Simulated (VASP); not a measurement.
# Al$_{63}$Cu: single-point calculation (part 1 of 2)

System: Al$_{63}$Cu (defect cell, 64 atoms in the cell).
Method: Kohn-Sham DFT of a periodic cell, LDA, VASP PAW LDA potentials, recommended, no spin polarisation (VASP 6.6.1).

The structure derives from an entry of the Crystallography Open Database. It belongs to a series of runs on one base structure; here: grid = ENCUT=350 dk=0.35 cell=4x4x4 ISMEAR=1 SIGMA=0.1 LREAL=Auto EDIFF=1e-06.

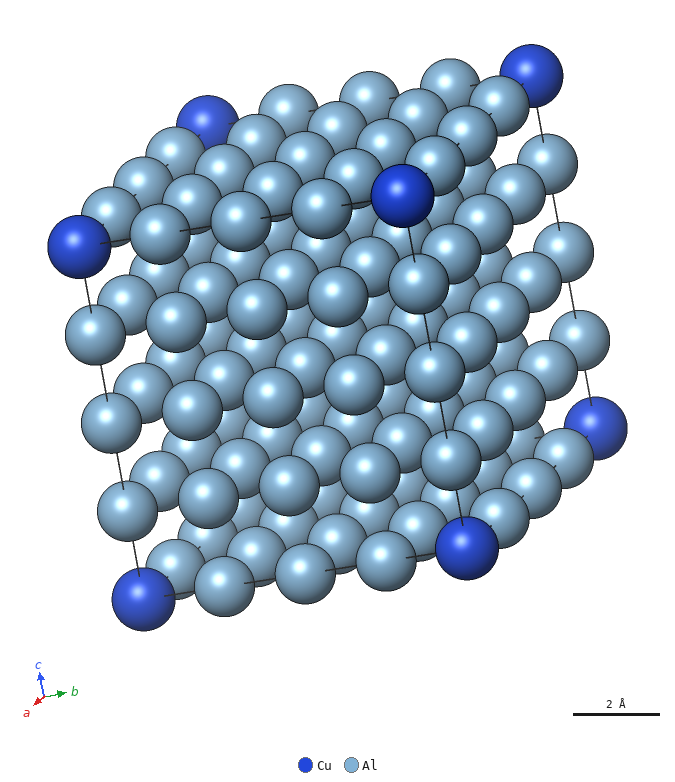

Fig. 1: The input geometry (spheres-only view of the cell of the calculation, seen slightly off an axis).

## INCAR
```
PREC = Accurate ; ENCUT = 350
EDIFF = 1E-6 ; ISMEAR = 1
SIGMA = 0.1 ; LREAL = Auto
LASPH = True ; NELM = 120
ALGO = Fast ; ISIF = 2
LWAVE = False ; LCHARG = False
NBANDS = 164 ; NCORE = 1
KPAR = 2
```

## KPOINTS
```
regular mesh
0
Gamma
  2 2 2
```

## POSCAR
```
Al63Cu
1.0
    0.0000000000      8.0992200000      8.0992200000
    8.0992200000      0.0000000000      8.0992200000
    8.0992200000      8.0992200000      0.0000000000
Cu Al
1 63
Direct
    0.0000000000      0.0000000000      0.0000000000
    0.0000000000      0.0000000000      0.2500000000
    0.0000000000      0.0000000000      0.5000000000
    0.0000000000      0.0000000000      0.7500000000
    0.0000000000      0.2500000000      0.0000000000
    0.0000000000      0.2500000000      0.2500000000
    0.0000000000      0.2500000000      0.5000000000
    0.0000000000      0.2500000000      0.7500000000
    0.0000000000      0.5000000000      0.0000000000
    0.0000000000      0.5000000000      0.2500000000
    0.0000000000      0.5000000000      0.5000000000
    0.0000000000      0.5000000000      0.7500000000
    0.0000000000      0.7500000000      0.0000000000
    0.0000000000      0.7500000000      0.2500000000
    0.0000000000      0.7500000000      0.5000000000
    0.0000000000      0.7500000000      0.7500000000
    0.2500000000      0.0000000000      0.0000000000
    0.2500000000      0.0000000000      0.2500000000
    0.2500000000      0.0000000000      0.5000000000
    0.2500000000      0.0000000000      0.7500000000
    0.2500000000      0.2500000000      0.0000000000
    0.2500000000      0.2500000000      0.2500000000
    0.2500000000      0.2500000000      0.5000000000
    0.2500000000      0.2500000000      0.7500000000
    0.2500000000      0.5000000000      0.0000000000
    0.2500000000      0.5000000000      0.2500000000
    0.2500000000      0.5000000000      0.5000000000
    0.2500000000      0.5000000000      0.7500000000
    0.2500000000      0.7500000000      0.0000000000
    0.2500000000      0.7500000000      0.2500000000
    0.2500000000      0.7500000000      0.5000000000
    0.2500000000      0.7500000000      0.7500000000
    0.5000000000      0.0000000000      0.0000000000
    0.5000000000      0.0000000000      0.2500000000
    0.5000000000      0.0000000000      0.5000000000
    0.5000000000      0.0000000000      0.7500000000
    0.5000000000      0.2500000000      0.0000000000
    0.5000000000      0.2500000000      0.2500000000
    0.5000000000      0.2500000000      0.5000000000
    0.5000000000      0.2500000000      0.7500000000
    0.5000000000      0.5000000000      0.0000000000
    0.5000000000      0.5000000000      0.2500000000
    0.5000000000      0.5000000000      0.5000000000
    0.5000000000      0.5000000000      0.7500000000
    0.5000000000      0.7500000000      0.0000000000
    0.5000000000      0.7500000000      0.2500000000
    0.5000000000      0.7500000000      0.5000000000
    0.5000000000      0.7500000000      0.7500000000
    0.7500000000      0.0000000000      0.0000000000
    0.7500000000      0.0000000000      0.2500000000
    0.7500000000      0.0000000000      0.5000000000
    0.7500000000      0.0000000000      0.7500000000
    0.7500000000      0.2500000000      0.0000000000
    0.7500000000      0.2500000000      0.2500000000
    0.7500000000      0.2500000000      0.5000000000
    0.7500000000      0.2500000000      0.7500000000
    0.7500000000      0.5000000000      0.0000000000
    0.7500000000      0.5000000000      0.2500000000
    0.7500000000      0.5000000000      0.5000000000
    0.7500000000      0.5000000000      0.7500000000
    0.7500000000      0.7500000000      0.0000000000
    0.7500000000      0.7500000000      0.2500000000
    0.7500000000      0.7500000000      0.5000000000
    0.7500000000      0.7500000000      0.7500000000
```

Launched with:
```bash
cat potpaw_LDA.64/Cu/POTCAR potpaw_LDA.64/Al/POTCAR > POTCAR
mpirun -np 4 vasp_std > vasp.out
```

## OSZICAR
```
N       E                     dE             d eps       ncg     rms          rms(c)
DAV:   1     0.225490603755E+03    0.22549E+03   -0.53164E+04   984   0.727E+02
DAV:   2    -0.237621493384E+03   -0.46311E+03   -0.42964E+03  1056   0.129E+02
DAV:   3    -0.271914198191E+03   -0.34293E+02   -0.30037E+02  1256   0.336E+01
DAV:   4    -0.273623170064E+03   -0.17090E+01   -0.16792E+01  1480   0.868E+00
DAV:   5    -0.273638867557E+03   -0.15697E-01   -0.15665E-01  1224   0.656E-01    0.349E+01
RMM:   6    -0.311420062587E+03   -0.37781E+02   -0.34867E+02  1453   0.368E+01    0.312E+01
RMM:   7    -0.276351742637E+03    0.35068E+02   -0.12469E+02  1078   0.164E+01    0.173E+01
RMM:   8    -0.271694064627E+03    0.46577E+01   -0.40642E+01  1222   0.129E+01    0.476E+01
RMM:   9    -0.271146483871E+03    0.54758E+00   -0.31943E+01  1190   0.108E+01    0.961E+00
RMM:  10    -0.271224696136E+03   -0.78212E-01   -0.77363E-01  1310   0.258E+00    0.945E+00
RMM:  11    -0.271095585225E+03    0.12911E+00   -0.15450E-01  1325   0.100E+00    0.971E+00
RMM:  12    -0.270063941711E+03    0.10316E+01   -0.35364E-01  1290   0.870E-01    0.892E+00
RMM:  13    -0.269305644745E+03    0.75830E+00   -0.28369E-01  1357   0.105E+00    0.763E+00
RMM:  14    -0.268492164157E+03    0.81348E+00   -0.63896E-01  1411   0.175E+00    0.541E+00
RMM:  15    -0.267900452176E+03    0.59171E+00   -0.76200E-01  1429   0.183E+00    0.268E+00
RMM:  16    -0.267871813524E+03    0.28639E-01   -0.13468E-02  1435   0.230E-01    0.253E+00
RMM:  17    -0.267773201616E+03    0.98612E-01   -0.86093E-02  1399   0.530E-01    0.152E+00
RMM:  18    -0.267739795566E+03    0.33406E-01   -0.32485E-02  1418   0.324E-01    0.920E-01
RMM:  19    -0.267725108838E+03    0.14687E-01   -0.32781E-02  1457   0.389E-01    0.260E-01
RMM:  20    -0.267724301112E+03    0.80773E-03   -0.46526E-03  1346   0.114E-01    0.882E-02
RMM:  21    -0.267724312334E+03   -0.11222E-04   -0.42391E-04  1439   0.363E-02    0.873E-02
RMM:  22    -0.267729535461E+03   -0.52231E-02   -0.21368E-02  1460   0.291E-01    0.579E-01
RMM:  23    -0.267724029167E+03    0.55063E-02   -0.13448E-02  1424   0.256E-01    0.911E-02
RMM:  24    -0.267723928711E+03    0.10046E-03   -0.14847E-04  1339   0.210E-02    0.718E-02
RMM:  25    -0.267723828506E+03    0.10021E-03   -0.22314E-04  1344   0.302E-02    0.167E-02
RMM:  26    -0.267723823723E+03    0.47830E-05   -0.44847E-05  1267   0.119E-02    0.357E-03
RMM:  27    -0.267723825651E+03   -0.19279E-05   -0.73953E-06  1001   0.742E-03    0.117E-02
RMM:  28    -0.267723824511E+03    0.11392E-05   -0.16974E-06   874   0.411E-03    0.719E-03
RMM:  29    -0.267723824319E+03    0.19235E-06   -0.49227E-07   749   0.215E-03
   1 F= -.26772382E+03 E0= -.26774036E+03  d E =0.496049E-01
```

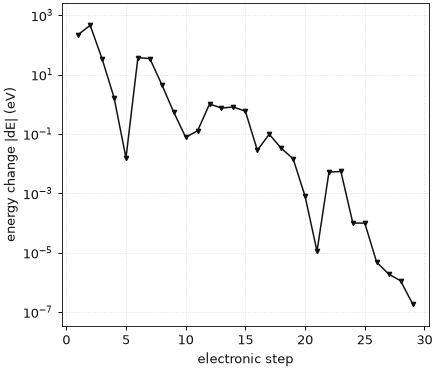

Fig. 2: Convergence of the self-consistent field: energy change |dE| against the electronic step. It takes 29 electronic steps. The density is held fixed in the first few steps, and dE rises again when its update begins.

## Parts of OUTCAR
```
PREC = Accurate
   ENCUT = 350
   EDIFF = 1E-6
   ISMEAR = 1
   LREAL = Auto
   LASPH = True
   NELM = 120
   ISIF = 2

 Found      3 irreducible k-points:

 Following reciprocal coordinates:
            Coordinates               Weight
  0.000000  0.000000  0.000000      1.000000
  0.500000  0.000000  0.000000      4.000000
  0.500000  0.500000  0.000000      3.000000
   k-points           NKPTS =      3   k-points in BZ     NKDIM =      3   number of bands    NBANDS=    164
   number of dos      NEDOS =    301   number of ions     NIONS =     64
   total plane-waves  NPLWV = 343000
   dimension x,y,z NGX =    70 NGY =   70 NGZ =   70
   dimension x,y,z NGXF=   140 NGYF=  140 NGZF=  140
   ions per type =               1  63
   NGX,Y,Z   is equivalent  to a cutoff of  10.16, 10.16, 10.16 a.u.
   NGXF,Y,Z  is equivalent  to a cutoff of  20.32, 20.32, 20.32 a.u.
 SYSTEM =  unknown system
   PREC   = accura    normal or accurate (medium, high low for compatibility)
   ISTART =      0    job   : 0-new  1-cont  2-samecut
   ICHARG =      2    charge: 1-file 2-atom 10-const
   ISPIN  =      1    spin polarized calculation?
   LNONCOLLINEAR =      F non collinear calculations
   LSORBIT =      F    spin-orbit coupling
   LASPH  =      T    aspherical Exc in radial PAW
   ENCUT  =  350.0 eV  25.72 Ry    5.07 a.u.  17.47 17.47 17.47*2*pi/ulx,y,z
   NELM   =    120;   NELMIN=  2; NELMDL= -5     # of ELM steps
   EDIFF  = 0.1E-05   stopping-criterion for ELM
   LREAL  =      T    real-space projection
   EDIFFG = 0.1E-04   stopping-criterion for IOM
   NSW    =      0    number of steps for IOM
   IBRION =     -1    ionic relax: 0-MD 1-quasi-New 2-CG
   NFREE  =      0    steps in history (QN), initial steepest desc. (CG)
   ISIF   =      2    stress and relaxation
   ISYM   =      2    0-nonsym 1-usesym 2-fastsym
   POTIM  = 0.5000    time-step for ionic-motion
   TEBEG  =    0.0;   TEEND  =   0.0 temperature during run
   PSTRESS=    0.0 pullay stress
   NELECT =     200.0000    total number of electrons
   NUPDOWN=      -1.0000    fix difference up-down
   EMIN   =  10.00;   EMAX   =-10.00  energy-range for DOS
   EFERMI =   0.00;   METHOD = LEGACY
   ISMEAR =     1;   SIGMA  =   0.10  broadening in eV -4-tet -1-fermi 0-gaus
   EFERMI_NEDOS =   21; number of points for ismear=-14 and -15
   IALGO  =     68    algorithm
   IMIX   =      4    mixing-type and parameters
     AMIX     =   0.40;   BMIX     =  1.00
     AMIX_MAG =   1.60;   BMIX_MAG =  1.00
  volume/ion in A,a.u.               =      16.60       112.04
  Fermi-wavevector in a.u.,A,eV,Ry     =   0.938206  1.772953 11.976268  0.880231
  Thomas-Fermi vector in A             =   2.065395
   LORBIT       =      0    0 simple, 1 ext, 2 COOP (PROOUT), +10 PAW based schemes
   GGA     = CA    functional components
   LHFCALC =     F    Hartree Fock is set to
   AEXX    =    0.0000 exact exchange contribution
   IVDW    =     0    specifies the selected vdW correction
   LEPSILON=     F    determine dielectric tensor
   LRPA    =     F    only Hartree local field effects (RPA)
 non-spin polarized calculation
 RMM-DIIS sequential band-by-band and
 Methfessel and Paxton  Order N= 1 SIGMA  =   0.10
  energy-cutoff  :      350.00
  volume of cell :     1062.57
 maximum number of plane-waves:     15808
 NGX is ok and might be reduce to    70
   NGX = 35   NGY = 35   NGZ = 35

 number of electron     200.0000051 magnetization

 Free energy of the ion-electron system (eV)
  ---------------------------------------------------
  ext. energy  EPLUGINS =         0.00000000
  ---------------------------------------------------
  free energy    TOTEN  =      -267.72382432 eV

  energy without entropy =     -267.77342926  energy(sigma->0) =     -267.74035930

 E-fermi :   7.7064     XC(G=0): -10.3347     alpha+bet :-14.6288

 val. band max:        7.6428605481   @ k =   0.5000   0.5000   0.0000
 cond. band min:       7.8129227341   @ k =   0.5000   0.0000   0.0000
 fundamental gap:      0.1700621861
 Fermi energy:         7.7063595571

 k-point     1 :       0.0000    0.0000    0.0000
  band No.  band energies     occupation
      1      -3.3449      2.00000
      2      -1.7019      2.00000
      3      -1.7019      2.00000
      4      -1.7019      2.00000
      5      -1.6827      2.00000
      6      -1.6793      2.00000
      7      -1.6793      2.00000
      8      -1.6793      2.00000
      9      -1.5236      2.00000
     10      -1.1501      2.00000
     11      -1.1501      2.00000
     12      -1.1202      2.00000
     13      -1.1202      2.00000
     14      -1.1202      2.00000
     15      -0.9172      2.00000
     16       1.0467      2.00000
     17       1.0467      2.00000
     18       1.0467      2.00000
     19       1.0489      2.00000
     20       1.0489      2.00000
     21       1.0496      2.00000
     22       1.0496      2.00000
     23       1.0496      2.00000
     24       1.1344      2.00000
     25       1.1344      2.00000
     26       1.1344      2.00000
     27       1.2917      2.00000
     28       2.6303      2.00000
     29       2.6303      2.00000
     30       2.6389      2.00000
     31       2.6389      2.00000
     32       2.6389      2.00000
     33       2.6663      2.00000
     34       2.6663      2.00000
     35       2.6663      2.00000
     36       2.6674      2.00000
     37       2.6674      2.00000
     38       2.6674      2.00000
     39       2.6747      2.00000
     40       2.6747      2.00000
     41       2.6747      2.00000
     42       2.6754      2.00000
     43       2.6754      2.00000
     44       2.6816      2.00000
     45       2.6816      2.00000
     46       2.6816      2.00000
     47       2.6906      2.00000
     48       2.8439      2.00000
     49       2.8439      2.00000
     50       2.8439      2.00000
     51       2.9881      2.00000
     52       3.1573      2.00000
     53       3.2409      2.00000
     54       3.2409      2.00000
     55       3.2409      2.00000
     56       3.2424      2.00000
     57       3.2424      2.00000
     58       3.2424      2.00000
     59       3.5660      2.00000
     60       4.4997      2.00000
     61       4.4997      2.00000
     62       4.5034      2.00000
     63       4.5034      2.00000
     64       4.5034      2.00000
     65       4.8469      2.00000
     66       4.8469      2.00000
     67       4.8469      2.00000
     68       6.1316      2.00000
     69       6.1834      2.00000
     70       6.1834      2.00000
     71       6.8568      2.00000
     72       6.8568      2.00000
     73       6.8568      2.00000
     74       6.8568      2.00000
     75       6.8568      2.00000
     76       6.8568      2.00000
     77       6.8876      2.00000
     78       6.8876      2.00000
     79       6.8876      2.00000
     80       6.9014      2.00000
     81       6.9014      2.00000
     82       6.9014      2.00000
     83       6.9255      2.00000
     84       6.9255      2.00000
     85       6.9265      2.00000
     86       6.9265      2.00000
     87       6.9265      2.00000
     88       6.9331      2.00000
     89       6.9331      2.00000
     90       6.9331      2.00000
     91       6.9341      2.00000
     92       6.9341      2.00000
     93       6.9341      2.00000
     94       6.9391      2.00000
     95       6.9391      2.00000
     96       6.9391      2.00000
     97       6.9528      2.00000
     98       6.9788      2.00000
     99       6.9788      2.00000
    100       7.1587      2.00000
    101       7.2260      2.00000
    102       7.2260      2.00000
    103       7.2260      2.00000
    104       7.3389      2.00000
    105       7.3389      2.00000
    106       7.3389      2.00000
    107       7.8874     -0.02803
    108       7.9578     -0.00217
    109       7.9578     -0.00217
    110       7.9578     -0.00217
    111       8.0913     -0.00000
    112       8.0913     -0.00000

 k-point     2 :       0.5000    0.0000    0.0000
  band No.  band energies     occupation
      1      -2.9495      2.00000
      2      -2.8987      2.00000
      3      -1.8403      2.00000
      4      -1.8403      2.00000
      5      -1.8263      2.00000
      6      -1.8182      2.00000
      7      -1.8182      2.00000
      8      -1.6771      2.00000
      9      -0.7324      2.00000
     10      -0.7324      2.00000
     11      -0.7105      2.00000
     12      -0.7105      2.00000
     13      -0.6876      2.00000
     14      -0.5759      2.00000
     15       0.3666      2.00000
     16       0.3666      2.00000
     17       0.3756      2.00000
     18       0.3757      2.00000
     19       0.3865      2.00000
     20       0.3865      2.00000
     21       0.4728      2.00000
     22       0.5421      2.00000
     23       1.4505      2.00000
     24       1.4505      2.00000
     25       1.4531      2.00000
     26       1.4554      2.00000
     27       1.4607      2.00000
     28       1.4607      2.00000
     29       1.4656      2.00000
     30       1.4656      2.00000
     31       1.4931      2.00000
     32       1.5703      2.00000
     33       1.5703      2.00000
     34       1.7109      2.00000
     35       2.5281      2.00000
     36       2.5281      2.00000
     37       2.5490      2.00000
     38       2.6133      2.00000
     39       2.6133      2.00000
     40       2.6355      2.00000
     41       3.5204      2.00000
     42       3.5204      2.00000
     43       3.5219      2.00000
     44       3.5634      2.00000
     45       3.5634      2.00000
     46       3.5947      2.00000
     47       3.6095      2.00000
     48       3.6095      2.00000
     49       3.6730      2.00000
     50       3.6730      2.00000
     51       3.7481      2.00000
     52       3.7537      2.00000
     53       4.1167      2.00000
     54       4.1167      2.00000
     55       4.3580      2.00000
     56       4.3580      2.00000
     57       4.3915      2.00000
     58       4.6385      2.00000
     59       4.6389      2.00000
     60       4.6480      2.00000
     61       4.6480      2.00000
     62       4.6684      2.00000
     63       4.6684      2.00000
     64       4.6843      2.00000
     65       4.6843      2.00000
     66       4.6885      2.00000
     67       4.7450      2.00000
     68       4.8122      2.00000
     69       4.8122      2.00000
     70       4.8583      2.00000
     71       4.8710      2.00000
     72       4.8710      2.00000
     73       4.9047      2.00000
     74       5.1723      2.00000
     75       5.1723      2.00000
     76       5.7389      2.00000
     77       5.7389      2.00000
     78       5.7736      2.00000
     79       5.7736      2.00000
     80       5.8544      2.00000
     81       6.0077      2.00000
     82       6.7588      2.00000
     83       6.7604      2.00000
     84       6.7604      2.00000
     85       6.7640      2.00000
     86       6.7640      2.00000
     87       6.7685      2.00000
     88       6.7797      2.00000
     89       6.8830      2.00000
     90       6.8943      2.00000
     91       6.9074      2.00000
     92       6.9074      2.00000
     93       6.9290      2.00000
     94       6.9290      2.00000
     95       7.0348      2.00000
     96       7.8129     -0.06133
     97       7.8164     -0.06528
     98       7.8164     -0.06528
     99       7.8237     -0.07006
    100       7.8270     -0.07080
    101       7.8270     -0.07080
    102       7.8619     -0.05025
    103       7.9417     -0.00435
    104       7.9417     -0.00435
    105       7.9628     -0.00173
    106       8.0283     -0.00005
    107       8.0283     -0.00005
    108       8.0883     -0.00000
    109       8.0883     -0.00000
    110       8.1288     -0.00000
    111       8.1454     -0.00000
    112       8.1678     -0.00000
```
